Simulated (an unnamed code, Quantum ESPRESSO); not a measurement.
# CaS (Oldhamite): third-order response, part 2 of 3

Aim: Raman and infrared lines of CaS (Oldhamite).

Quantum ESPRESSO 8.0 development, patched; DFT LDA, scalar-relativistic, plane waves, PseudoDojo norm-conserving pseudopotentials.

So far. Step 2 (A first look): A gap of 2.1 eV opens on this mesh, so the crystal is taken as an insulator; the start stands at -3.9 GPa. Step 4 (Ground state): The cell stands at -0.0030 GPa, close enough for phonons. The relaxed cell has a = 5.562 Å (conventional setting).

The database entry behind the starting cell differs from later determinations by our own check (0.1 to 0.3 % short, probably kX units), so it need not match the best structure at ambient conditions.

### Step 5. Zone-centre response

At q = 0 one unit cell holds all displacements; symmetry groups them into irreducible representations that are solved one by one. The response to a field gives ε∞ and the Born charges, which polar modes need. Third-order response adds the Raman tensors.

ph.in reads:

```
phonons
&INPUTPH
  prefix = 'x'
  outdir = './tmp'
  fildyn = 'g.dyn'
  tr2_ph = 1.0d-18
  epsil  = .true.
  lraman = .true.
  elop   = .true.
/
0.000000000000 0.000000000000 0.000000000000
```

Run with:

```
$ OMP_NUM_THREADS=1 mpirun -n 2 ph.x -nk 2 -in ph.in > ph.out
```

The log of the run:

```text
[banners, grids, parts of the stress and lines that vanish by symmetry left out]
[banner, memory and clock lines left out]
Program PHONON v.8.0dev

     Dynamical matrices for q-points given in input
     (   1q-points):
       N         xq(1)         xq(2)         xq(3)
       1   0.000000000   0.000000000   0.000000000

     ./tmp/x.save/

     IMPORTANT: XC functional enforced from input :
     Exchange-correlation= PW
                           (   1   4   0   0   0   0   0)
     Any further DFT definition will be discarded
     Please, verify this is what you really want

     G-vector sticks info

     Reading collected, re-writing distributed wavefunctions in ./tmp/

     Number and degeneracy of irreps per q-point
       N         xq(1)         xq(2)         xq(3)   N irreps
       1   0.000000000   0.000000000   0.000000000       2
        3   3

     Calculation of q =    0.0000000   0.0000000   0.0000000

     phonons

     bravais-lattice index     =            2
     lattice parameter (alat)  =      10.5110  a.u.
     unit-cell volume          =     290.3198 (a.u.)^3
     number of atoms/cell      =            2
     number of atomic types    =            2
     kinetic-energy cut-off    =      72.0000  Ry
     charge density cut-off    =     288.0000  Ry
     convergence threshold     =      1.0E-18
     beta                      =       0.7000
     number of iterations used =            4
     Exchange-correlation= PW
                           (   1   4   0   0   0   0   0)

     celldm(1)=   10.51104  celldm(2)=    0.00000  celldm(3)=    0.00000
     celldm(4)=    0.00000  celldm(5)=    0.00000  celldm(6)=    0.00000

     crystal axes: (cart. coord. in units of alat)
               a(1) = ( -0.5000  0.0000  0.5000 )
               a(2) = (  0.0000  0.5000  0.5000 )
               a(3) = ( -0.5000  0.5000  0.0000 )

     reciprocal axes: (cart. coord. in units 2 pi/alat)
               b(1) = ( -1.0000 -1.0000  1.0000 )
               b(2) = (  1.0000  1.0000  1.0000 )
               b(3) = ( -1.0000  1.0000 -1.0000 )

     Atoms inside the unit cell:

     Cartesian axes

     site n.  atom      mass           positions (alat units)
        1  Ca     40.0780   tau(    1) = (    0.00000    0.00000    0.00000  )
        2  S      32.0600   tau(    2) = (   -0.50000    0.50000    0.50000  )

     Computing dynamical matrix for
                    q = (   0.0000000   0.0000000   0.0000000 )

     49 Sym.Ops. (with q -> -q+G )

     G cutoff =  805.9792  (  23973 G-vectors)     FFT grid: ( 45, 45, 45)
     number of k points=    29
                       cart. coord. in units 2pi/alat
        k(    1) = (   0.0000000   0.0000000   0.0000000), wk =   0.0039062
        k(    2) = (  -0.1250000   0.1250000  -0.1250000), wk =   0.0312500
        k(    3) = (  -0.2500000   0.2500000  -0.2500000), wk =   0.0312500
        [... further k-points left out ...]

     PseudoPot. # 1 for Ca read from file:
     ./pseudo/Ca.upf
     Pseudo is Norm-conserving + core correction, Zval = 10.0

     PseudoPot. # 2 for S  read from file:
     ./pseudo/S.upf
     Pseudo is Norm-conserving + core correction, Zval =  6.0

     Mode symmetry, O_h (m-3m)  point group:

     Electric field:
     Dielectric constant
     Born effective charges as d Force / d E
     Raman tensor
     Electro-optic tensor

     Atomic displacements:
     There are    2 irreducible representations

     Representation     1      3 modes -  To be done

     Representation     2      3 modes -  To be done

     Alpha used in Ewald sum =   2.8000

     Electric Fields Calculation

     The passes end when |ddv_scf|^2 is under  6.1E-20 (on this mesh; tr2_ph alone asks  1.0E-18)

      iter #   1   av.it.:   7.5
      thresh= 1.000E-02 alpha_mix =  0.700 |ddv_scf|^2 =  8.609E-08

      [... iterations left out ...]
      iter #   8   av.it.:  14.1
      thresh= 4.061E-10 alpha_mix =  0.700 |ddv_scf|^2 =  1.892E-20

     End of electric fields calculation

          Dielectric constant in cartesian axis

          (       5.423024765       0.000000000      -0.000000000 )
          (       0.000000000       5.423024765       0.000000000 )
          (       0.000000000      -0.000000000       5.423024765 )

          Effective charges (d Force / dE) in cartesian axis without acoustic sum rule applied (asr)

           atom    1  Ca    Mean Z*:        2.35719
      Ex  (        2.35719        0.00000        0.00000 )
      Ey  (        0.00000        2.35719       -0.00000 )
      Ez  (        0.00000        0.00000        2.35719 )
           atom    2  S     Mean Z*:       -2.36036
      Ex  (       -2.36036       -0.00000       -0.00000 )
      Ey  (       -0.00000       -2.36036        0.00000 )
      Ez  (       -0.00000        0.00000       -2.36036 )

          Effective charges Sum: Mean:       -0.00317
             -0.00317        0.00000       -0.00000
              0.00000       -0.00317        0.00000
             -0.00000        0.00000       -0.00317

          Effective charges (d Force / dE) in cartesian axis with asr applied:
           atom    1  Ca    Mean Z*:        2.35878
      E*x (        2.35878        0.00000        0.00000 )
      E*y (        0.00000        2.35878       -0.00000 )
      E*z (        0.00000       -0.00000        2.35878 )
           atom    2  S     Mean Z*:       -2.35878
      E*x (       -2.35878       -0.00000       -0.00000 )
      E*y (       -0.00000       -2.35878        0.00000 )
      E*z (       -0.00000        0.00000       -2.35878 )

     Calling punch_plot_e
     Writing on file  drho

     Computing Pc [DH,Drho] |psi>

     Derivative coefficient:  0.001000    Threshold: 1.00E-12
     Message from routine dhdrhopsi:
     some bands at k + dk did not converge to eth_ns: the Raman tensors may be inaccurate, compare with a run at another eth_ns or dek
     Non-scf  u_k: avg # of iterations = 26.4
     Non-scf Du_k: avg # of iterations = 34.8

          Dielectric constant from finite-differences

          (       5.423184748      -0.000000000      -0.000000000 )
          (      -0.000000000       5.423184748      -0.000000000 )
          (       0.000000000      -0.000000000       5.423184748 )

              Electro-optic tensor is defined as
            the derivative of the dielectric tensor
              with respect to one electric field
                 units are Rydberg a.u.

            to obtain the static chi^2 multiply by 1/2

            to convert to pm/Volt multiply per 2.7502

          Electro-optic tensor in cartesian axis:

          (      -0.000000000      -0.000000000      -0.000000000 )
          (       0.000000000      -0.000000000       0.000000000 )
          (      -0.000000000       0.000000000      -0.000000000 )

          (      -0.000000000      -0.000000000      -0.000000000 )
          (      -0.000000000      -0.000000000      -0.000000000 )
          (       0.000000000       0.000000000      -0.000000000 )

          (       0.000000000       0.000000000      -0.000000000 )
          (       0.000000000       0.000000000      -0.000000000 )
          (      -0.000000000       0.000000000      -0.000000000 )

          Electro-optic tensor: contribution #   1

          (      -0.000000000      -0.000000000       0.000000000 )
          (       0.000000000       0.000000000      -0.000000000 )
          (      -0.000000000      -0.000000000      -0.000000000 )

          (      -0.000000000       0.000000000       0.000000000 )
          (       0.000000000       0.000000000       0.000000000 )
          (      -0.000000000      -0.000000000      -0.000000000 )

          (      -0.000000000      -0.000000000      -0.000000000 )
          (      -0.000000000      -0.000000000      -0.000000000 )
          (      -0.000000000      -0.000000000      -0.000000000 )

          Electro-optic tensor: contribution #   2

          (       0.000000000      -0.000000000       0.000000000 )
          (       0.000000000      -0.000000000       0.000000000 )
          (       0.000000000       0.000000000      -0.000000000 )

          (       0.000000000       0.000000000       0.000000000 )
          (       0.000000000      -0.000000000      -0.000000000 )
          (       0.000000000      -0.000000000       0.000000000 )

          (      -0.000000000      -0.000000000       0.000000000 )
          (       0.000000000       0.000000000      -0.000000000 )
          (      -0.000000000       0.000000000      -0.000000000 )

     Computing Second order response

      iter #   1   av.it.:  11.2
      thresh= 1.000E-02 alpha_mix =  0.700 |ddv_scf|^2 =  1.085E-07

      [... iterations left out ...]
      iter #  11   av.it.:  14.7
      thresh= 1.317E-11 alpha_mix =  0.700 |ddv_scf|^2 =  1.725E-22

          Raman tensor (au^-1) in cartesian axis

           atom      1
          (      -0.000000000      -0.000000000       0.000000000 )
          (      -0.000000000      -0.000000000       0.000000000 )
          (      -0.000000000      -0.000000000       0.000000000 )

          (      -0.000000000       0.000000000       0.000000000 )
          (       0.000000000       0.000000000       0.000000000 )
          (       0.000000000       0.000000000       0.000000000 )

          (       0.000000000      -0.000000000      -0.000000000 )
          (       0.000000000      -0.000000000      -0.000000000 )
          (      -0.000000000      -0.000000000       0.000000000 )

           atom      2
          (      -0.000000000       0.000000000       0.000000000 )
          (       0.000000000       0.000000000       0.000000000 )
          (       0.000000000       0.000000000       0.000000000 )

          (      -0.000000000      -0.000000000      -0.000000000 )
          (      -0.000000000      -0.000000000      -0.000000000 )
          (      -0.000000000      -0.000000000      -0.000000000 )

          (       0.000000000       0.000000000       0.000000000 )
          (       0.000000000       0.000000000       0.000000000 )
          (       0.000000000       0.000000000       0.000000000 )

     Raman tensor (A^2)

     atom #    1    pol.  1
     -0.649306087157E-21     -0.927580124510E-22      0.642170855430E-22
     -0.927580124510E-22     -0.563683306433E-21      0.221192183537E-21
     -0.292544500807E-21     -0.135569402813E-21      0.592224233341E-21
     atom #    1    pol.  2
     -0.606494696795E-21      0.606494696795E-21      0.335355891169E-21
      0.149839866267E-21      0.107028475905E-21      0.103460860041E-20
[...]
atom #    1    pol.  3
[...]
atom #    2    pol.  1
[...]
atom #    2    pol.  2
[...]
atom #    2    pol.  3
[...]
0.492330989163E-21      0.123439508877E-20      0.127720647913E-20

     Representation #   1 modes #   1   2   3

     Self-consistent Calculation

     The passes end when |ddv_scf|^2 is under  6.1E-20 (on this mesh; tr2_ph alone asks  1.0E-18)

      iter #   1   av.it.:   7.1
      thresh= 1.000E-02 alpha_mix =  0.700 |ddv_scf|^2 =  1.344E-07

      [... iterations left out ...]
      iter #   9   av.it.:  14.8
      thresh= 2.696E-11 alpha_mix =  0.700 |ddv_scf|^2 =  3.500E-21

     End of self-consistent calculation

     Convergence has been achieved

     Representation #   2 modes #   4   5   6

     Self-consistent Calculation

     The passes end when |ddv_scf|^2 is under  6.1E-20 (on this mesh; tr2_ph alone asks  1.0E-18)

      iter #   1   av.it.:   8.8
      thresh= 1.000E-02 alpha_mix =  0.700 |ddv_scf|^2 =  9.025E-07

      [... iterations left out ...]
      iter #   8   av.it.:  14.3
      thresh= 7.347E-10 alpha_mix =  0.700 |ddv_scf|^2 =  1.247E-20

     End of self-consistent calculation

     Convergence has been achieved

     Number of q in the star =    1
     List of q in the star:
          1   0.000000000   0.000000000   0.000000000

          Dielectric constant in cartesian axis

          (       5.423024765       0.000000000      -0.000000000 )
          (       0.000000000       5.423024765       0.000000000 )
          (       0.000000000      -0.000000000       5.423024765 )

          Effective charges (d Force / dE) in cartesian axis without acoustic sum rule applied (asr)

           atom    1  Ca    Mean Z*:        2.35719
      Ex  (        2.35719        0.00000        0.00000 )
      Ey  (        0.00000        2.35719       -0.00000 )
      Ez  (        0.00000        0.00000        2.35719 )
           atom    2  S     Mean Z*:       -2.36036
      Ex  (       -2.36036       -0.00000       -0.00000 )
      Ey  (       -0.00000       -2.36036        0.00000 )
      Ez  (       -0.00000        0.00000       -2.36036 )

          Effective charges Sum: Mean:       -0.00317
             -0.00317        0.00000       -0.00000
              0.00000       -0.00317        0.00000
             -0.00000        0.00000       -0.00317

          Effective charges (d Force / dE) in cartesian axis with asr applied:
           atom    1  Ca    Mean Z*:        2.35878
      E*x (        2.35878        0.00000        0.00000 )
      E*y (        0.00000        2.35878       -0.00000 )
      E*z (        0.00000       -0.00000        2.35878 )
           atom    2  S     Mean Z*:       -2.35878
      E*x (       -2.35878       -0.00000       -0.00000 )
      E*y (       -0.00000       -2.35878        0.00000 )
      E*z (       -0.00000        0.00000       -2.35878 )

     Diagonalizing the dynamical matrix

     q = (    0.000000000   0.000000000   0.000000000 )

 **************************************************************************
     freq (    1) =      -0.033800 [THz] =      -1.127436 [cm-1]
     freq (    2) =      -0.033800 [THz] =      -1.127436 [cm-1]
     freq (    3) =      -0.033800 [THz] =      -1.127436 [cm-1]
     freq (    4) =       7.272395 [THz] =     242.580987 [cm-1]
     freq (    5) =       7.272395 [THz] =     242.580987 [cm-1]
     freq (    6) =       7.272395 [THz] =     242.580987 [cm-1]
 **************************************************************************

     Mode symmetry, O_h (m-3m)  point group:

     freq (   1-   3) =         -1.1  [cm-1]   --> T_1u G_15  G_4- I
     freq (   4-   6) =        242.6  [cm-1]   --> T_1u G_15  G_4- I
```

Numbers from this step:

* miss of the charge sum rule: 0.003170 e
* largest acoustic frequency at the zone centre before the sum rule: -1.13 cm⁻¹
* highest optical zone-centre mode (no LO-TO term): 242.6 cm⁻¹
* lowest optical zone-centre mode: 242.6 cm⁻¹
* mean high-frequency dielectric constant: 5.423
* largest Born charge in size (third of the trace): 2.360 e

Born charge (rows field, columns displacement), before the sum rule (e), principal values of the symmetric part by kind of site:

```csv
atom,atoms with these values,low,middle,high,mean
Ca1,1,2.36,2.36,2.36,2.36
S2,1,-2.36,-2.36,-2.36,-2.36
```

In full for S2:

```
-2.36  0.00  0.00
 0.00 -2.36  0.00
 0.00  0.00 -2.36
```

High-frequency dielectric tensor:

```
5.42 0.00 0.00
0.00 5.42 0.00
0.00 0.00 5.42
```

The acoustic modes at Γ come out as far as 1.1 cm⁻¹ from zero, where they should vanish, a small numerical error; the Born charges miss their sum rule by 0.0032 e, which is good.

### Step 6. Modes with the sum rule

A rigid shift of the crystal must cost nothing, but grids and finite bases break this; the acoustic sum rule is imposed before the matrix is diagonalised again. With Born charges the intensities follow, and the static dielectric tensor.

dynmat.in reads:

```
&INPUT
  fildyn = 'g.dyn'
  asr    = 'simple'
  fileig = 'dynmat.eig'
  lperm  = .true.
/
```

Run with:

```
$ dynmat.x -in dynmat.in > dynmat.out
```

The log of the run:

```text
[banner, memory and clock lines left out]
Program DYNMAT v.8.0dev

     Reading Dynamical Matrix from file g.dyn
     ...Force constants read
     ...epsilon and Z* read
     ...Raman cross sections read
     A direction for q was not specified:TO-LO splitting will be absent

     Polarizability (A^3 units)
     multiply by 0.404148 for Clausius-Mossotti correction (not under assume_isolated = 'mt')
        15.142218    0.000000    0.000000
         0.000000   15.142218   -0.000000
        -0.000000    0.000000   15.142218

     IR activities are in (D/A)^2/amu units

# mode   [cm-1]    [THz]      IR
    1     -0.00   -0.0000    0.0000
    2     -0.00   -0.0000    0.0000
    3      0.00    0.0000    0.0000
    4    242.58    7.2725    7.2067
    5    242.58    7.2725    7.2067
    6    242.58    7.2725    7.2067

Electronic dielectric permittivity tensor (relative, adimensional)
         5.423025    0.000000    0.000000
         0.000000    5.423025   -0.000000
        -0.000000    0.000000    5.423025

 ... with zone-center polar mode contributions
        11.494439   -0.000000   -0.000000
        -0.000000   11.494439    0.000000
         0.000000    0.000000   11.494439
```

Numbers from this step:

| Quantity | Value |
| --- | --- |
| mean static dielectric constant | 11.49 |

Unit eigenvectors of the mass-weighted matrix after the sum rule; no LO-TO term. The modes at Γ (shares of kinetic energy by element, %):

```csv
mode,frequency (cm⁻¹),symmetry,Ca %,S %
1,0.0,acoustic,56,44
2,0.0,acoustic,56,44
3,0.0,acoustic,56,44
4,242.6,T1u,44,56
5,242.6,T1u,44,56
6,242.6,T1u,44,56
```

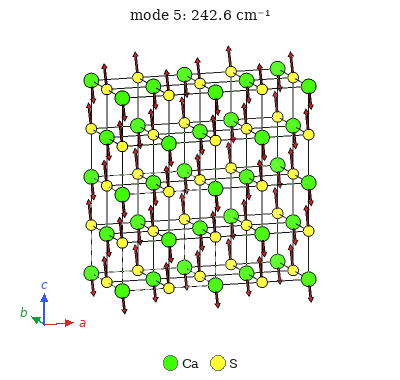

Displacement patterns of mode 5 at Γ; arrows are exaggerated. 2×1×2 conventional cells are drawn. Some periodic images of atoms are drawn too.

Degenerate modes summed, no LO-TO term. Infrared lines, with heights relative to the strongest:

```csv
position (cm⁻¹),lines merged,label,"IR intensity, relative"
243,3,T1u,100
```

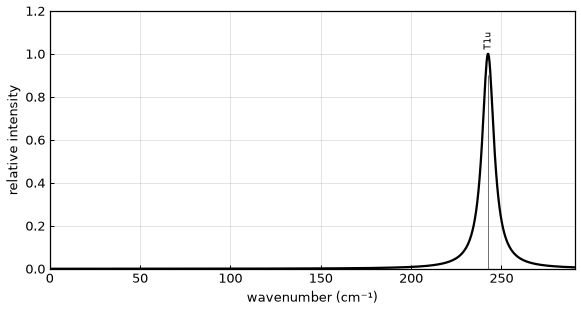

The infrared spectrum, broadened with Lorentzians of width 8 cm⁻¹; bars mark the lines.

Static dielectric tensor (ions relaxed, fixed cell):

```
11.49  0.00  0.00
 0.00 11.49  0.00
 0.00  0.00 11.49
```

The rule moves no optical mode by more than 0.1 cm⁻¹.

### Step 7. Sum rules set otherwise (asr no)

Without the rule the raw error of the acoustic modes shows.

dynmat.in reads:

```
&INPUT
  fildyn = 'g.dyn'
  asr    = 'no'
  fileig = 'dynmat.eig'
  lperm  = .true.
/
```

Run with:

```
$ dynmat.x -in dynmat.in > dynmat.out
```

The log of the run:

```text
[banner, memory and clock lines left out]
Program DYNMAT v.8.0dev

     Reading Dynamical Matrix from file g.dyn
     ...Force constants read
     ...epsilon and Z* read
     ...Raman cross sections read
     A direction for q was not specified:TO-LO splitting will be absent

     Polarizability (A^3 units)
     multiply by 0.404148 for Clausius-Mossotti correction (not under assume_isolated = 'mt')
        15.142218    0.000000    0.000000
         0.000000   15.142218   -0.000000
        -0.000000    0.000000   15.142218

     IR activities are in (D/A)^2/amu units

# mode   [cm-1]    [THz]      IR
    1     -1.13   -0.0338    0.0000
    2     -1.13   -0.0338    0.0000
    3     -1.13   -0.0338    0.0000
    4    242.58    7.2724    7.2078
    5    242.58    7.2724    7.2078
    6    242.58    7.2724    7.2078

Electronic dielectric permittivity tensor (relative, adimensional)
         5.423025    0.000000    0.000000
         0.000000    5.423025   -0.000000
        -0.000000    0.000000    5.423025

 ... with zone-center polar mode contributions
        11.495443    0.000000   -0.000000
         0.000000   11.495443   -0.000000
        -0.000000   -0.000000   11.495443
```

Numbers from this step:

```yaml
mean_static_dielectric_constant: 11.50
```

Zone-centre frequencies as printed; negative means imaginary. Modes:

```csv
mode,frequency (cm⁻¹)
1,-1.13
2,-1.13
3,-1.13
4,242.6
5,242.6
6,242.6
```

Against the first rule no mode moves by more than 1.2 cm⁻¹.

[end of part 2 of 3]

[Host names and launcher messages were left out of these logs when they were recorded.]

[Logs are printed without paths, hosts, clocks, repeated set-up lines and the standing remarks that a program may print on its own settings, such as how far it seeks lower states.]

[Hosts, paths, dates, database ids (printed as entryN), source tags and the programs' standing remarks are cut or masked in the printed files.]
